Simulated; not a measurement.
# Single-point calculation of GeSi15O32 (part 1 of 2)

System: GeSi15O32 (defect cell, 48 atoms in the cell).
Method: DFT PBE, scalar-relativistic, plane waves, PAW, spin-polarised.

The structure derives from an entry of the Crystallography Open Database.

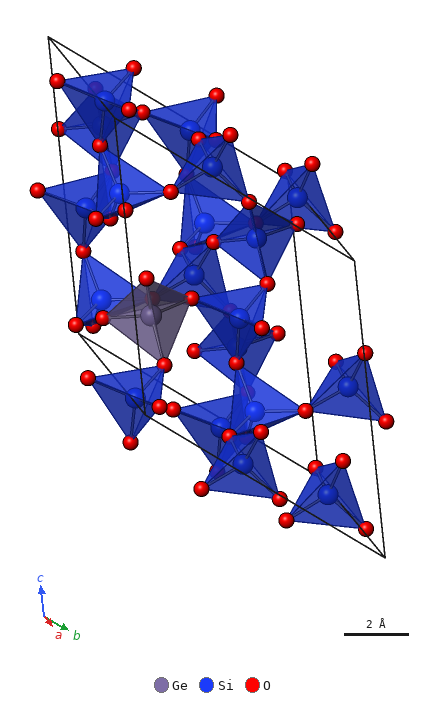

**Figure 1.** The structure as given in the input (polyhedral view of the cell of the calculation, seen slightly off an axis; polyhedra are completed across the faces of the cell). An atom can appear more than once, as a periodic image.

The input:
```yaml
crystal:
  lattice:
    - [-4.9329, 4.9329, 6.4645]
    - [4.9329, -4.9329, 6.4645]
    - [4.9329, 4.9329, -6.4645]
  atoms:
    - { symbol: Ge, position: [0.6595827883, 0.1595722776, 0.3189162485] }
    - { symbol: Si, position: [0.1570112806, 0.6570301155, 0.3139192768] }
    - { symbol: Si, position: [0.1646437705, 0.1567470379, 0.8206566478] }
    - { symbol: Si, position: [0.6562525989, 0.664003234, 0.8206740104] }
    - { symbol: Si, position: [0.781274905, 0.4681225337, -0.0003333751] }
    - { symbol: Si, position: [0.2804451259, 0.9607890905, -0.002523452] }
    - { symbol: Si, position: [0.2816370366, 0.4664926094, 0.4988674892] }
    - { symbol: Si, position: [0.792650363, 0.9677340109, 0.5039901423] }
    - { symbol: Si, position: [0.0919288351, 0.0918616721, 0.1835706849] }
    - { symbol: Si, position: [0.5929721595, 0.5929730586, 0.1858741848] }
    - { symbol: Si, position: [0.5922639642, 0.0923936203, 0.6790493042] }
    - { symbol: Si, position: [0.0871011066, 0.5868157182, 0.6790936669] }
    - { symbol: Si, position: [0.7172579128, 0.0367704303, -0.0026071353] }
    - { symbol: Si, position: [0.2184336133, 0.5315297494, -0.0004195858] }
    - { symbol: Si, position: [0.2175645718, 0.0326386674, 0.4989796923] }
    - { symbol: Si, position: [0.7116712224, 0.5364354492, 0.5040786262] }
    - { symbol: O, position: [0.0817769719, 0.0363837161, 0.3178828973] }
    - { symbol: O, position: [0.5802937907, 0.5373304608, 0.3189968178] }
    - { symbol: O, position: [0.5823416553, 0.0300286419, 0.8081306297] }
    - { symbol: O, position: [0.0827687595, 0.530103437, 0.8145694796] }
    - { symbol: O, position: [0.64795946, 0.3500579648, 0.4647690309] }
    - { symbol: O, position: [0.1589165781, 0.8419425461, 0.4497811604] }
    - { symbol: O, position: [0.1651122662, 0.3417112209, 0.9547868801] }
    - { symbol: O, position: [0.6597646573, 0.8499066266, 0.9587128225] }
    - { symbol: O, position: [0.4612869353, -0.0040105174, 0.1769730558] }
    - { symbol: O, position: [0.9664549133, 0.5150737741, 0.1810974188] }
    - { symbol: O, position: [0.9748448697, 0.0120234989, 0.688050072] }
    - { symbol: O, position: [0.4656809043, 0.521342322, 0.6870643222] }
    - { symbol: O, position: [0.6400665752, 0.4567244875, 0.049084704] }
    - { symbol: O, position: [0.1380156561, 0.9549185983, 0.0460767247] }
    - { symbol: O, position: [0.1356215686, 0.4540525413, 0.5415123525] }
    - { symbol: O, position: [0.6453020604, 0.9623411431, 0.5453703997] }
    - { symbol: O, position: [0.8170161367, 0.1147464053, 0.4645973903] }
    - { symbol: O, position: [0.2911455379, 0.6080102596, 0.4497063479] }
    - { symbol: O, position: [0.2992253014, 0.1088853588, 0.9586679502] }
    - { symbol: O, position: [0.7897979141, 0.6130832306, 0.9547518971] }
    - { symbol: O, position: [0.7157935232, 0.1810741321, 0.176792818] }
    - { symbol: O, position: [0.2144991559, 0.6660189365, 0.1808611993] }
    - { symbol: O, position: [0.2217368605, 0.1659538789, 0.6871925826] }
    - { symbol: O, position: [0.7136048015, 0.6761835254, 0.6882157619] }
    - { symbol: O, position: [0.9082992876, 0.0912331387, 0.0460603704] }
    - { symbol: O, position: [0.4091207436, 0.5925681084, 0.0492173081] }
    - { symbol: O, position: [0.4062019559, 0.0876929097, 0.5415493931] }
    - { symbol: O, position: [0.9004140384, 0.5833111883, 0.5455193056] }
    - { symbol: O, position: [0.2363642007, 0.2816642065, 0.3177899803] }
    - { symbol: O, position: [0.7387310423, 0.7817311036, 0.3188193578] }
    - { symbol: O, position: [0.7320850208, 0.2845840314, 0.8146678821] }
    - { symbol: O, position: [0.2262592223, 0.7782095141, 0.8083592683] }
magnetization:
  spin_polarized: true
basis:
  ecutwfc: 420
  fft_grid_basis: typed
kpoints:
  mp_grid: { grid: [2, 2, 2] }
hamiltonian:
  xc: pbe
  pseudopotentials: { kind: paw }
scf:
  occupations: { method: gaussian, width: 0.05 }
  n_extra_bands: 18
output:
  forces: true
  stress: false
  eigenvalues: true
  bader: false
  write_density: false
  volumetric_format: npy
  populations: true
  band_densities:
    - { e_range: [-3.22, -2.61] }
    - { e_range: [2.61, 3.22] }
    - { e_range: [4.02, 4.46] }
  dos:
    e_range: [-30, 8]
    de: 0.02
    method: { smearing: { sigma: 0.03, scheme: gaussian } }
    projected: { site_lists: { Ge: [Ge], O: [O], Si: [Si] } }
checkpoint:
  read: start.run
  write: ck
  compress: false
  write_wavefunctions: false
  write_every: 100000
```

Hardware: 4 threads of AMD EPYC (Zen 5), 32 GiB of memory available, shared host.

Run as:
```bash
dft run input.yaml --threads 4 --pin off --max-ram 10240MiB --backend cpu --events-out ev --progress --plain --runs-dir out
```

The program's output:
```
Warning: checkpoint.read: spin seed differs: saved 148b7e50505d…, current 083a080d8c0e…; the loaded state replaces the seed-built initial guess (but the starting_ns of a DFT+U solve that opens without the state's occupation matrices), so the run may converge into the producing seed's basin, or, where the symmetry group that follows from this deck's starting moments and starting_ns does not hold the saved magnetisation, lose that magnetisation at its first build. Where atoms have moved since the state was saved, this difference can also decide whether moments are moved with them. A self-consistent run of this deck without the state starts from its starting moments and, under a DFT+U term, its starting_ns
scf.n_extra_bands = 18 over 133 filled bands (N_el = 266.0): the run solves 151 bands
Engine: dft, x86_64-unknown-linux-gnu
Pseudopotentials: kind: paw
Pseudopotential: Ge, paw, valence charge 14, recommended cutoff 420 eV (normal), Ge.paw
Pseudopotential: Si, paw, valence charge 4, recommended cutoff 420 eV (normal), Si.paw
Pseudopotential: O, paw, valence charge 6, recommended cutoff 420 eV (normal), O.paw
Functional definition: PBE
  parameter kappa = 0.804
  parameter beta = 0.06672455060314922
  exchange = pbe_x(kappa = kappa, mu = beta*pi^2/3)
  correlation = pbe_c(beta = beta)
Crystal: 48 atoms, lattice volume = 629.216 Å³
Basis set: ecut = 420 eV, 12345 PW (Γ), exchange–correlation on 128×128×128 points (8 copies of the dense FFT grid, shifted against one another)
Bands: 151, of which v1, the nominal top of the filled ones, is band 133 counted from 1 (132 counted from 0)
Symmetry: 1 space group operations
Space group: P1 (ITA 1), of the structure as read, at distance tolerance 8.6e-5 Å
k-points: 8
Non-local potential: Ge, projectors of the file, l = 0: 2, l = 1: 2, l = 2: 3, l = 3: 1
Non-local potential: Si, projectors of the file, l = 0: 2, l = 1: 2, l = 2: 2
Non-local potential: O, projectors of the file, l = 0: 2, l = 1: 2, l = 2: 1
PAW form: soft (Blöchl's): semilocal exchange-correlation on the pseudo side does not see the compensation charge
PAW one-centre angular grid: Ge, 590 points (default); XC on 64 Gauss nodes
PAW one-centre angular grid: Si, 110 points (default); XC on 64 Gauss nodes
PAW one-centre angular grid: O, 110 points (default); XC on 64 Gauss nodes
Initial density: read from a saved state, or passed on in memory by an earlier SCF of this step, an earlier step, the calling program or the single point that the run made first
Stability of the state it starts from, as read at its close in the collinear treatment: not read negative (Ritz values of 1 − χ₀K, real part plus size of imaginary part, from 0.74 to 0.76, by its mixing steps under no symmetry); its run was given moments
Initial wavefunctions: pseudopotential atomic-orbital guess
Functional: x = pbe(κ = 0.804, μ = 0.2195149727645171), c = pbe(β = 0.06672455060314922)
iter 1 solved again at ethr=1.13e-7 eV; its pass at ethr=3.10e-3 eV (dr2=3.00e-4 eV) is discarded
SCF iter   1: F=—  HF=-32039.925196 eV  |F-HF|=—  |Δ(HF+E_count)|=         —  Δρ=4.08e-7 (↑4.08e-7 ↓3.99e-7)  dr2=2.74e-9  dr2_m=4.02e-11  M=0.000 μB ∫|m|=0.000 μB  β_m=0.30  ethr=1.13e-7  ⟨swp⟩=4.4  Hψ=19766  notcnv=0
eigensolver tolerance schedule: the retry pair's looser diagonalisation over-reported the residual by 109513.72 of it (diagonalisation noise at an unbounded share of the residual, at the tolerance the schedule requests for it); recorded, not acted on — ethr = c·dr2/N_el stays at c = 1.0e-1
preconditioner: auto → Resta (q_TF=auto, 2.364 Å⁻¹)  ε∞=3.3  [insulator: Δε(μ)=5.236 eV  Ē_g=15.905 eV  σ=0.050 eV  W_gap=1.00  n_scr=152 (ndim 8)  ℏωp=24.1 eV  f_vac=0.148  D(μ)=0.00/eV (n_scr^D=0)  ε∞_Penn≈3.3]
spin=Collinear: Resta preconditioning applied to the charge; magnetization (m = ρ↑ − ρ↓) channel mixes plain (no charge-response kernel on spin).
SCF iter   2: F=—  HF=-32039.925820 eV  |F-HF|=—  |Δ(HF+E_count)|=   6.24e-4  Δρ=1.80e-7 (↑1.62e-7 ↓1.80e-7)  dr2=7.66e-10  dr2_m=2.40e-11  M=0.000 μB ∫|m|=0.000 μB  β_m=0.29  ethr=1.03e-12  ⟨swp⟩=11.8  Hψ=12292  notcnv=0
SCF iter   3: F=-32039.925820 eV  HF=-32039.925820 eV  |F-HF|=9.09e-11  |Δ(HF+E_count)|=  1.46e-11  Δρ=1.28e-7 (↑1.18e-7 ↓1.28e-7)  dr2=4.59e-10  dr2_m=1.61e-11  M=0.000 μB ∫|m|=0.000 μB  ethr=1.00e-12  ⟨swp⟩=1.0  Hψ=4896  notcnv=0
SCF 1 converged in 3 iterations: F = -32039.925820 eV  dr2 = 4.59e-10
  greatest PAW one-centre occupation: 0.999 electrons in one spin orbital (limit 2), on the Ge atom at site 0 (counted from 0), in its partial waves of l = 2
SCF converged after 3 iterations
Magnetization: 0.0000 μB (133.0000 up, 133.0000 down)
Absolute magnetization: 0.0000 μB (∫|ρ↑−ρ↓|, with the PAW one-centre terms)
Spin contamination: 0.0000 ħ² per cell (⟨S²⟩ above its minimum at these occupations)
Per-site moments (μB) at R_I (Å): [(5.7135073164975127e-8, 0.7216531357141327), (7.544501031308572e-10, 0.6698218845027182), (1.102296160040185e-9, 0.6705011953164385), (8.119503513824366e-10, 0.6704271016355577), (1.3136280028353019e-9, 0.670134814423244), (1.944295569147318e-9, 0.6699464917748302), (9.813421708752468e-10, 0.6702881773592482), (5.094626001361273e-10, 0.6700818798645063), (1.2889702144404022e-9, 0.67039404063036), (2.6727045904923258e-11, 0.6704002412589857), (2.709533500867714e-9, 0.669634543670082), (2.763288420320816e-9, 0.6696416234697525), (1.6874026173491153e-9, 0.6699156367236336), (1.552923378916096e-9, 0.6700764945369978), (1.3077318401005117e-9, 0.6702859052072142), (6.559191274685919e-10, 0.6700741408006403), (-1.2200366916332347e-8, 0.6707610747548423), (2.1743363524445053e-8, 0.6706340107979382), (2.1969778217643133e-8, 0.6699156367236336), (-1.5634678014724702e-8, 0.6700764945369978), (-3.5129492184678765e-7, 0.6732888382062523), (-3.9033964142411865e-9, 0.6698218845027182), (-4.340649882366248e-9, 0.6705011953164385), (1.2433864149997912e-8, 0.6721565137680501), (-4.084273608477277e-7, 0.6722753267373248), (-4.66610698244326e-9, 0.6701430585840845), (2.859405733173351e-8, 0.6714374834813444), (-4.207361066127493e-9, 0.6706651237532005), (-5.8675195109204325e-9, 0.6704078730839972), (2.246639784166555e-8, 0.67039404063036), (-8.265470480740963e-9, 0.6701661328022847), (-8.154913089647828e-9, 0.669634543670082), (-3.556300481398091e-7, 0.6732808328261982), (-3.4575284373245966e-9, 0.6698761793940327), (1.1456050391203607e-8, 0.6721485627124881), (-4.5237295973892736e-9, 0.6704271016355577), (-4.0817517727556165e-7, 0.6722950307148512), (-4.980191971441856e-9, 0.6701537646749501), (-4.407060027528951e-9, 0.670636127771294), (2.7988421443592945e-8, 0.6714729909266413), (2.1745381188358068e-8, 0.6704110360633315), (-5.8327803124795774e-9, 0.6704002412589857), (-7.635384615688068e-9, 0.670158918233048), (-9.28749024002532e-9, 0.6696416234697525), (-1.1489997401310585e-8, 0.6707415775415446), (2.2104288992359124e-8, 0.6706173156904637), (-1.4440183756025968e-8, 0.670134814423244), (2.2649541786317156e-8, 0.6699464917748302)]
Free energy (F): -32039.925820 eV
Harris-Foulkes:  -32039.925820 eV  (|F-HF|=9.09e-11)
Internal energy: -32039.925820 eV  (E = F + TS)
E sigma→0 (E₀):  -32039.925820 eV
Fermi energy:    4.983191 eV
--- Per-component energies (eV) ---
  E_band       = -1358.470439
  E_kinetic    = 6492.774711
  E_local      = -19352.488765  (includes V_loc(G=0)·N_el)
  E_nonlocal   = 2323.753258
  E_hartree    = 7263.228587
  E_xc         = -3285.940323
  E_vxc        = -3807.990286  (∫ρ·V_xc dr)
  E_paw        = -14808.658466  (= ΣΔE_a)
  E_vpaw       = -1541.058309  (= ΣTr[D̂ρ^β])
  E_aug_tail   = 0.082853  (compensation charges beyond the density's cutoff)
  E_ewald      = -10672.677675
  E_smearing   = -0.000000  (= −TS)
  E_closure    = -0.000000  (closes the sum)
  Σ components = -32039.925820   (vs F -32039.925820, Δ=0.00e0)
```

Timing: the run behind this (48 atoms in its input, 3 SCF iterations) took 18 s (wall time) on 4 threads of AMD EPYC 9R45 (Zen 5). The machine was shared with other jobs. The program was a development build.
